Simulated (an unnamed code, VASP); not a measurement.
# Cross-check of SrO between VASP and the unnamed code

One calculation is typed for both programs; each brings its own data sets and cutoff. How far apart do they land? The cell comes out of the VASP series on this material, whose earlier steps may have relaxed, scaled or displaced it; both programs get it as it stands.

Method: plane waves, with VASP 6.6.1 beside it; relaxation of cell and atoms at LDA and zone-centre phonons at LDA, in the unnamed code.

**1. Starting point**

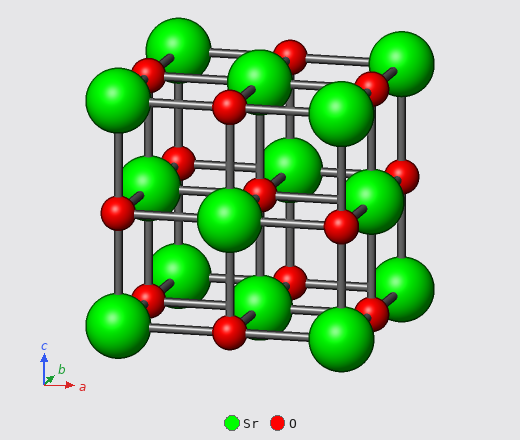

The starting structure, seen slightly off an axis (strontium green, oxygen red). This picture shows the conventional cell, with its axes. Some periodic images of atoms are drawn too.

As a file:

```xyz
2
Lattice="0.0000 2.5382 2.5382 2.5382 0.0000 2.5382 2.5382 2.5382 0.0000" Properties=species:S:1:pos:R:3 pbc="T T T"
Sr    0.0000    0.0000    0.0000
O     2.5382    2.5382    2.5382
```

**2. VASP: relaxation of cell and atoms, LDA**

The relaxed volume is the usual yardstick between codes: its relative difference is about their pressure difference at one cell divided by the bulk modulus.

Lines of VASP's logs that name or quote its potential files are left out.

INCAR reads:

```
SYSTEM = SrO
PREC = Accurate
ENCUT = 560
EDIFF = 1E-07
NELM = 100
ISMEAR = 0
SIGMA = 0.03
LREAL = .FALSE.
ALGO = Normal
GGA = CA
NBANDS = 14
LORBIT = 11
LWAVE = .FALSE.
LCHARG = .FALSE.
KPAR = 4
IBRION = 2
NSW = 50
ISIF = 3
EDIFFG = -0.002
```

POSCAR reads:

```
SrO
1.0
    0.0000000000      2.5381918650      2.5381918650
    2.5381918650      0.0000000000      2.5381918650
    2.5381918650      2.5381918650      0.0000000000
Sr O
1 1
Direct
    0.0000000000      0.0000000000      0.0000000000
    0.5000000000      0.5000000000      0.5000000000
```

KPOINTS reads:

```
Automatic mesh
0
Gamma
8 8 8
0 0 0
```

PAW data sets: Sr_sv and O (LDA family, release 64).

Command:

```console
$ mpirun -np 4 vasp_std
```

Numbers of over 12 decimals in the logs are rounded to 6 here.

The program printed:

```text
[banner, memory and clock lines left out]
running    4 mpi-ranks, on    1 nodes
 distrk:  each k-point on    1 cores,    4 groups
 distr:  one band on    1 cores,    1 groups

 POSCAR found type information on POSCAR SrO
 POSCAR found :  2 types and       2 ions
 LDA part: xc-table for (Slater(with rela. corr.)+CA(PZ))
 , standard interpolation
 POSCAR, INCAR and KPOINTS ok, starting setup
 FFT: planning ... GRIDC
 FFT: planning ... GRID_SOFT
 FFT: planning ... GRID
 WAVECAR not read
 entering main loop
       N       E                     dE             d eps       ncg     rms          rms(c)
DAV:   1     0.734420181888E+02    0.73442E+02   -0.91279E+03   812   0.120E+03
DAV:   2    -0.120787671012E+02   -0.85521E+02   -0.77362E+02  1080   0.241E+02
DAV:   3    -0.155043796361E+02   -0.34256E+01   -0.34024E+01  1032   0.444E+01
DAV:   4    -0.155808391441E+02   -0.76460E-01   -0.76446E-01  1014   0.620E+00
DAV:   5    -0.155826528210E+02   -0.18137E-02   -0.18137E-02  1078   0.734E-01    0.185E+01
DAV:   6    -0.136017316902E+02    0.19809E+01   -0.68587E+00   830   0.210E+01    0.223E+01
DAV:   7    -0.134364733371E+02    0.16526E+00   -0.38546E-01   974   0.551E+00    0.125E+01
DAV:   8    -0.133874572863E+02    0.49016E-01   -0.13623E-01  1010   0.352E+00    0.139E+00
DAV:   9    -0.133883674446E+02   -0.91016E-03   -0.58259E-03  1210   0.476E-01    0.290E-01
DAV:  10    -0.133882736576E+02    0.93787E-04   -0.30868E-04   896   0.195E-01    0.150E-01
DAV:  11    -0.133882942314E+02   -0.20574E-04   -0.48719E-05   920   0.637E-02    0.188E-02
DAV:  12    -0.133882956917E+02   -0.14603E-05   -0.34117E-06   924   0.148E-02    0.111E-02
DAV:  13    -0.133882954128E+02    0.27890E-06   -0.12824E-06   956   0.848E-03    0.200E-03
DAV:  14    -0.133882954300E+02   -0.17249E-07   -0.51776E-08   520   0.209E-03
   1 F= -.13388295E+02 E0= -.13388295E+02  d E =-.133883E+02
 curvature:   0.00 expect dE= 0.000E+00 dE for cont linesearch  0.000E+00
 trial: gam= 0.00000 g(F)=  0.120E-60 g(S)=  0.795E-05 ort = 0.000E+00 (trialstep = 0.100E+01)
 search vector abs. value=  0.795E-05
 bond charge predicted
       N       E                     dE             d eps       ncg     rms          rms(c)
DAV:   1    -0.133883634461E+02   -0.68033E-04   -0.13221E-03  1090   0.317E-01    0.848E-02
DAV:   2    -0.133883088347E+02    0.54611E-04   -0.17509E-04   926   0.112E-01    0.219E-02
DAV:   3    -0.133882981103E+02    0.10724E-04   -0.21220E-05  1246   0.489E-02    0.245E-02
DAV:   4    -0.133882965747E+02    0.15357E-05   -0.85971E-06  1300   0.207E-02    0.175E-02
DAV:   5    -0.133882972084E+02   -0.63369E-06   -0.85970E-07  1260   0.627E-03    0.503E-03
DAV:   6    -0.133882973741E+02   -0.16574E-06   -0.36500E-07  1254   0.382E-03    0.108E-03
DAV:   7    -0.133882973772E+02   -0.31462E-08   -0.78917E-09   430   0.901E-04
   2 F= -.13388297E+02 E0= -.13388297E+02  d E =-.194720E-05
 trial-energy change:   -0.000002  1 .order   -0.000002   -0.000008    0.000004
 step:   0.6554(harm=  0.6554)  dis= 0.00000  next Energy=   -13.388298 (dE=-0.260E-05)
 bond charge predicted
       N       E                     dE             d eps       ncg     rms          rms(c)
DAV:   1    -0.133883059436E+02   -0.85695E-05   -0.15732E-04  1084   0.109E-01    0.292E-02
DAV:   2    -0.133882994620E+02    0.64816E-05   -0.20837E-05   926   0.387E-02    0.756E-03
DAV:   3    -0.133882981709E+02    0.12911E-05   -0.25214E-06  1246   0.169E-02    0.835E-03
DAV:   4    -0.133882979924E+02    0.17856E-06   -0.10275E-06  1300   0.715E-03    0.598E-03
DAV:   5    -0.133882980645E+02   -0.72161E-07   -0.71297E-08   748   0.216E-03
   3 F= -.13388298E+02 E0= -.13388298E+02  d E =-.263449E-05
 curvature:  -0.33 expect dE=-0.247E-07 dE for cont linesearch -0.247E-07
 trial: gam= 0.00000 g(F)=  0.206E-59 g(S)=  0.755E-07 ort =-0.775E-06 (trialstep = 0.931E+00)
 search vector abs. value=  0.756E-07
 reached required accuracy - stopping structural energy minimisation
```

Hardware: 4 MPI ranks of AMD EPYC 7R13 (Zen 3), shared host.

OUTCAR, selected parts (step 2):

```text
ion  position               nearest neighbor table
   1  0.000  0.000  0.000-   2 2.54   2 2.54   2 2.54   2 2.54   2 2.54   2 2.54
   2  0.500  0.500  0.500-   1 2.54   1 2.54   1 2.54   1 2.54   1 2.54   1 2.54

  LATTYP: Found a face centered cubic cell.
 ALAT       =     5.0763837300

 Subroutine GETGRP returns: Found 48 space group operations
 (whereof 48 operations were pure point group operations)

The static configuration has the point symmetry O_h .

 Found     29 irreducible k-points:

   k-points           NKPTS =     29   k-points in BZ     NKDIM =     29   number of bands    NBANDS=     14

   dimension x,y,z NGX =    28 NGY =   28 NGZ =   28
   dimension x,y,z NGXF=    56 NGYF=   56 NGZF=   56

   ENCUT  =  560.0 eV  41.16 Ry    6.42 a.u.   6.93  6.93  6.93*2*pi/ulx,y,z

   NELECT =      16.0000    total number of electrons

 k-points in reciprocal lattice and weights: Automatic mesh
   0.00000000  0.00000000  0.00000000       0.002
   0.12500000  0.00000000  0.00000000       0.016
   0.25000000  0.00000000  0.00000000       0.016
   0.37500000  0.00000000  0.00000000       0.016
   0.50000000  0.00000000  0.00000000       0.008
   0.12500000  0.12500000  0.00000000       0.012
   0.25000000  0.12500000  0.00000000       0.047
   0.37500000  0.12500000  0.00000000       0.047
   0.50000000  0.12500000  0.00000000       0.047
[...]
-0.37500000  0.50000000  0.12500000       0.023
  -0.25000000  0.50000000  0.25000000       0.012

 average (electrostatic) potential at core
       1 -35.9671       2 -71.7321

 E-fermi :   1.6745

 k-point     1 :       0.0000    0.0000    0.0000
  band No.  band energies     occupation
    ...
      4     -12.1099      2.00000
      5     -12.1099      2.00000
      6       1.5322      2.00000
      7       1.5322      2.00000
      8       1.5322      2.00000
      9       5.6079      0.00000
     10       7.7150      0.00000
     11       7.7150      0.00000
     12       7.7150      0.00000
     13      10.0282      0.00000
    ...

 k-point     2 :       0.1250    0.0000    0.0000
  band No.  band energies     occupation
    ...
      4     -12.1239      2.00000
      5     -11.7555      2.00000
      6       1.0490      2.00000
      7       1.3154      2.00000
      8       1.3154      2.00000
      9       6.3309      0.00000
     10       7.5532      0.00000
     11       8.0395      0.00000
     12       8.0395      0.00000
     13      10.4686      0.00000
    ...

 k-point     3 :       0.2500    0.0000    0.0000
  band No.  band energies     occupation
    ...
      4     -12.1570      2.00000
      5     -11.2543      2.00000
      6       0.1685      2.00000
      7       0.8511      2.00000
      8       0.8511      2.00000
      9       7.5110      0.00000
     10       7.8928      0.00000
     11       8.9238      0.00000
     12       8.9238      0.00000
     13      11.5632      0.00000
    ...

  Total       -0.0010215     -0.0010215     -0.0010215      0.0000000      0.0000000     -0.0000000
  in kB       -0.0500165     -0.0500165     -0.0500165      0.0000000      0.0000000     -0.0000000
  external PRESSURE =      -0.0500165 kB  Pullay stress =       0.0000000 kB

  energy-cutoff  :      560.00
  volume of cell :       32.72
      direct lattice vectors                 reciprocal lattice vectors
     0.000000000  2.538612407  2.538612407    -0.196957991  0.196957991  0.196957991
     2.538612407 -0.000000000  2.538612407     0.196957991 -0.196957991  0.196957991
     2.538612407  2.538612407 -0.000000000     0.196957991  0.196957991 -0.196957991

 POSITION                                       TOTAL-FORCE (eV/Angst)
 -----------------------------------------------------------------------------------
      0.00000     -0.00000      0.00000        -0.000000     -0.000000      0.000000
      2.53861      2.53861      2.53861         0.000000      0.000000     -0.000000
 -----------------------------------------------------------------------------------
    total drift:                                0.000000      0.000000      0.000000

  FREE ENERGIE OF THE ION-ELECTRON SYSTEM (eV)
  ---------------------------------------------------
  free  energy   TOTEN  =       -13.3882980645 eV

  energy  without entropy=      -13.3882980645  energy(sigma->0) =      -13.38829806

 reached required accuracy - stopping structural energy minimisation

 total charge
# of ion       s       p       d       tot
------------------------------------------
    1        2.020   5.816   0.281   8.117
    2        1.540   3.414   0.000   4.954
--------------------------------------------------
tot          3.560   9.230   0.281  13.071

[... 3 further parts left out ...]
```

CONTCAR:

```
SrO
   1.00000000000000
     0.0000000000000000    2.5386124070635772    2.5386124070635772
     2.5386124070635772   -0.0000000000000000    2.5386124070635772
     2.5386124070635772    2.5386124070635772   -0.0000000000000000
  Sr              O
     1     1
Direct
     0.0000000000000000    0.0000000000000000    0.0000000000000000
     0.5000000000000000    0.5000000000000000    0.5000000000000000
```

**3. The unnamed code: relaxation of cell and atoms, LDA**

The unnamed code runs on its default PAW (the set named soft_2) files.

The same cell, functional (in two slightly different forms), mesh and smearing now go to the unnamed code, which takes its cutoff from its data sets.

input.yaml reads:

```yaml
crystal:
  lattice:
    - [0.0, 2.538191865, 2.538191865]
    - [2.538191865, 0.0, 2.538191865]
    - [2.538191865, 2.538191865, 0.0]
  atoms:
    - { symbol: Sr, position: [0.0, 0.0, 0.0] }
    - { symbol: O, position: [0.5, 0.5, 0.5] }
hamiltonian:
  xc: lda
  pseudopotentials: { kind: paw }
kpoints:
  mp_grid: { grid: [8, 8, 8] }
scf:
  occupations: { method: gaussian, width: 0.03 }
relax:
  f_tol: 0.01
  max_steps: 60
  cell: { stress_tol: 0.05 }
output:
  forces: true
  stress: true
```

Command:

```console
$ dft run input.yaml --threads 4 --pin off --max-ram 9216MiB --backend cpu --events-out ev --progress --plain --runs-dir out
```

The program printed:

```text
Engine: dft, aarch64-unknown-linux-gnu
Pseudopotentials: kind: paw
Pseudopotential: Sr, paw, valence charge 10, recommended cutoff 420 eV (normal), Sr.paw
Pseudopotential: O, paw, valence charge 6, recommended cutoff 420 eV (normal), O.paw
Functional definition: SPW92
  exchange = slater_x
  correlation = pw_c
Crystal: 2 atoms, lattice volume = 32.704 Å³
Basis set: ecut = 420 eV, 609 PW (Γ)
Bands: 12, of which v1, the nominal top of the filled ones, is band 8 counted from 1 (7 counted from 0)
Symmetry: 48 space group operations
Space group: Fm-3m (ITA 225), of the structure as read, at distance tolerance 3.2e-5 Å
k-points: 29 of 512
Non-local potential: Sr, projectors of the file, l = 0: 3, l = 1: 2, l = 2: 2
Non-local potential: O, projectors of the file, l = 0: 2, l = 1: 2, l = 2: 1
PAW form: soft (Blöchl's): semilocal exchange-correlation on the pseudo side does not see the compensation charge
PAW frozen core: Sr, regenerated for the run's functional, and the local potential with it (the file was generated under x = pbe(κ = 0.804, μ = 0.219515), c = pbe(β = 0.066725))
PAW frozen core: O, regenerated for the run's functional, and the local potential with it (the file was generated under x = pbe(κ = 0.804, μ = 0.219515), c = pbe(β = 0.066725))
PAW one-centre angular grid: Sr, 110 points (default); XC on 64 Gauss nodes
PAW one-centre angular grid: O, 110 points (default); XC on 64 Gauss nodes
Initial density: superposition of atomic densities (neutral atoms: chi_scale 0, normalization atom), corrected by the library's trained network
Initial wavefunctions: pseudopotential atomic-orbital guess
Functional: x = slater, c = lda
SCF iter   1: F=—  HF=-4002.847688 eV  |F-HF|=—  |Δ(HF+E_count)|=         —  Δρ=1.64e-2  dr2=8.89e-2  ethr=1.77e-3  ⟨swp⟩=8.4  Hψ=2718  notcnv=0
preconditioner: auto → none  [insulator: Δε(μ)=2.848 eV  Ē_g=16.059 eV  σ=0.030 eV  W_gap=1.00  n_scr=8 (ndim 8)  ℏωp=24.3 eV  f_vac=0.000  D(μ)=0.00/eV (n_scr^D=0)  ε∞_Penn≈3.3]
SCF iter   2: F=—  HF=-4002.828950 eV  |F-HF|=—  |Δ(HF+E_count)|=   1.87e-2  Δρ=3.38e-3  dr2=3.48e-3  ethr=5.56e-4  ⟨swp⟩=2.0  Hψ=672  notcnv=0
SCF iter   3: F=—  HF=-4002.828323 eV  |F-HF|=—  |Δ(HF+E_count)|=   6.26e-4  Δρ=9.63e-4  dr2=1.53e-4  ethr=2.17e-5  ⟨swp⟩=2.1  Hψ=425  notcnv=0
SCF iter   4: F=—  HF=-4002.828281 eV  |F-HF|=—  |Δ(HF+E_count)|=   4.22e-5  Δρ=4.37e-5  dr2=4.62e-7  ethr=9.58e-7  ⟨swp⟩=2.4  Hψ=503  notcnv=0
SCF iter   5: F=—  HF=-4002.828284 eV  |F-HF|=—  |Δ(HF+E_count)|=   2.78e-6  Δρ=1.41e-5  dr2=2.31e-8  ethr=2.89e-9  ⟨swp⟩=2.2  Hψ=601  notcnv=0
SCF iter   6: F=-4002.828284 eV  HF=-4002.828284 eV  |F-HF|=7.63e-10  |Δ(HF+E_count)|=   2.33e-9  Δρ=2.07e-6  dr2=1.05e-9  ethr=1.44e-10  ⟨swp⟩=3.0  Hψ=1310  notcnv=0
SCF 1 converged in 6 iterations: F = -4002.828284 eV  dr2 = 1.05e-9
  greatest PAW one-centre occupation: 0.987 electrons in one spin orbital (limit 2), on the Sr atom at site 0 (counted from 0), in its partial waves of l = 0
relax step   1: F+E_penalty+E_count = -4002.82828393 eV  Δ(F+E_penalty+E_count) = +0.000e0 eV  max|allowed force component| = 5.719e-30 eV/Å  Δτ_max = 0.0000 Å  P = -0.738 GPa  Ω = 32.704 Å³  (6 SCF iters, dr2 threshold 1.00e-7 eV, accepted)
[...]
relax step   2: F+E_penalty+E_count = -4002.82977165 eV  Δ(F+E_penalty+E_count) = -1.488e-3 eV  max|allowed force component| = 4.707e-29 eV/Å  Δτ_max = 0.0000 Å  P = +0.763 GPa  Ω = 32.258 Å³  energy of the carried Pulay correction = +1.498e-3 eV  (6 SCF iters, dr2 threshold 2.00e-7 eV, rejected (line search))
[...]
relax step   3: F+E_penalty+E_count = -4002.82954105 eV  Δ(F+E_penalty+E_count) = -1.257e-3 eV  max|allowed force component| = 4.930e-30 eV/Å  Δτ_max = 0.0000 Å  P = -0.008 GPa  Ω = 32.483 Å³  energy of the carried Pulay correction = +7.391e-4 eV  (6 SCF iters, accepted)
[...]
relax step   4: F+E_penalty+E_count = -4002.82901671 eV  Δ(F+E_penalty+E_count) = +5.243e-4 eV  max|allowed force component| = 1.134e-30 eV/Å  Δτ_max = 0.0000 Å  P = -0.042 GPa  Ω = 32.483 Å³  stress off target by 4.17e-2 GPa  SCF on the basis re-selected at this cell (its energy is not comparable with the rows above)  (8 SCF iters)
basis re-selected at this cell: Δ(F+E_penalty+E_count) = +5.243e-4 eV, ΔP = -0.034 GPa vs the last step (what re-selecting the basis moved, of the pressure what is left beyond the Pulay correction that the steps carried, after the strain that the cell walked since its last selection, with what the two solves' SCF thresholds leave and, on support functions, any second-order correction that the steps lacked; it is no m [...]
SCF converged after 8 iterations
Free energy (F): -4002.829017 eV
Harris-Foulkes:  -4002.829017 eV  (|F-HF|=4.55e-13)
Internal energy: -4002.829017 eV  (E = F + TS)
E sigma→0 (E₀):  -4002.829017 eV
Fermi energy:    9.591016 eV
--- Per-component energies (eV) ---
  E_band       = -53.332421
  E_kinetic    = 423.125632
  E_local      = -845.260389  (includes V_loc(G=0)·N_el)
  E_nonlocal   = 256.347007
  E_hartree    = 225.199786
  E_xc         = -246.432645
  E_vxc        = -258.099496  (∫ρ·V_xc dr)
  E_paw        = -2743.944911  (= ΣΔE_a)
  E_vpaw       = -79.847240  (= ΣTr[D̂ρ^β])
  E_aug_tail   = 0.002494  (compensation charges beyond the density's cutoff)
  E_ewald      = -1072.257047
  E_core_change = 0.391057  (= ΣΔE_core)
  E_smearing   = -0.000000  (= −TS)
  E_closure    = 0.000000  (closes the sum)
  Σ components = -4002.829017   (vs F -4002.829017, Δ=0.00e0)
--- Forces (eV/Å), atoms counted from 1 ---
  atom   1  Sr    -0.00000000    -0.00000000     0.00000000
  atom   2  O      0.00000000     0.00000000     0.00000000
  max |Σ_I F_I| component: 1.94e-30 eV/Å
--- Stress (GPa, compression-positive) ---
       -0.041676      -0.000000      -0.000000
       -0.000000      -0.041676      -0.000000
       -0.000000      -0.000000      -0.041676
  P = ⅓ Tr σ = -0.0417 GPa (-0.417 kbar)
--- Relaxed structure (3 steps of the walk, 2 accepted, 1 SCFs on fresh bases) ---
  F+E_penalty+E_count = -4002.82901671 eV   max|allowed force component| = 1.134e-30 eV/Å   (the final SCF, on the basis selected at the relaxed cell)
  cell:  # Å, volume = 32.4831 Å³
    - [0, 2.532458, 2.532458]
    - [2.532458, 0, 2.532458]
    - [2.532458, 2.532458, 0]
  atoms:
    - { symbol: Sr, position: [0, 0, 0] }
    - { symbol: O, position: [0.5, 0.5, 0.5] }
```

It took 1.8 s on 4 threads of Arm Neoverse N1, shared host; peak memory 0.26 GiB; 4.8 s of CPU time.

**4. Comparison**

Known differences besides the PAW data sets themselves: the two LDA forms differ slightly; both relaxations stop at a tolerance, which leaves soft axes loose, and VASP keeps its plane-wave basis; the cutoff is 420 eV in the unnamed code and 560 eV in VASP; the unnamed code makes its cores anew for this functional, VASP keeps those of its LDA data sets; the unnamed code adds a Pulay correction to the stress that steers its cell, VASP none. Total energies have different zeros and are not compared.

Both answers:

```
                                         quantity  unnamed  VASP  difference
                                      volume (Å³)   32.48  32.72     -0.73 %
edge a after relaxation, in the typed setting (Å)   3.581  3.590     -0.24 %
```

The walks stopped with -0.04 GPa left in the unnamed code and -0.01 GPa in VASP; each walk ends within a tolerance, so the volume difference is uncertain by about these residues over the bulk modulus, most in soft cells.

[end of part 1 of 2]

[Lines on the potential files, build, host, timing and source positions are cut from VASP's logs without a mark.]

[Logs are printed without paths, hosts, clocks, repeated set-up lines and the standing remarks that a program may print on its own settings, such as how far it seeks lower states.]

[Hosts, paths, dates, database ids (printed as entryN), source tags and the programs' standing remarks are cut or masked in the printed files.]
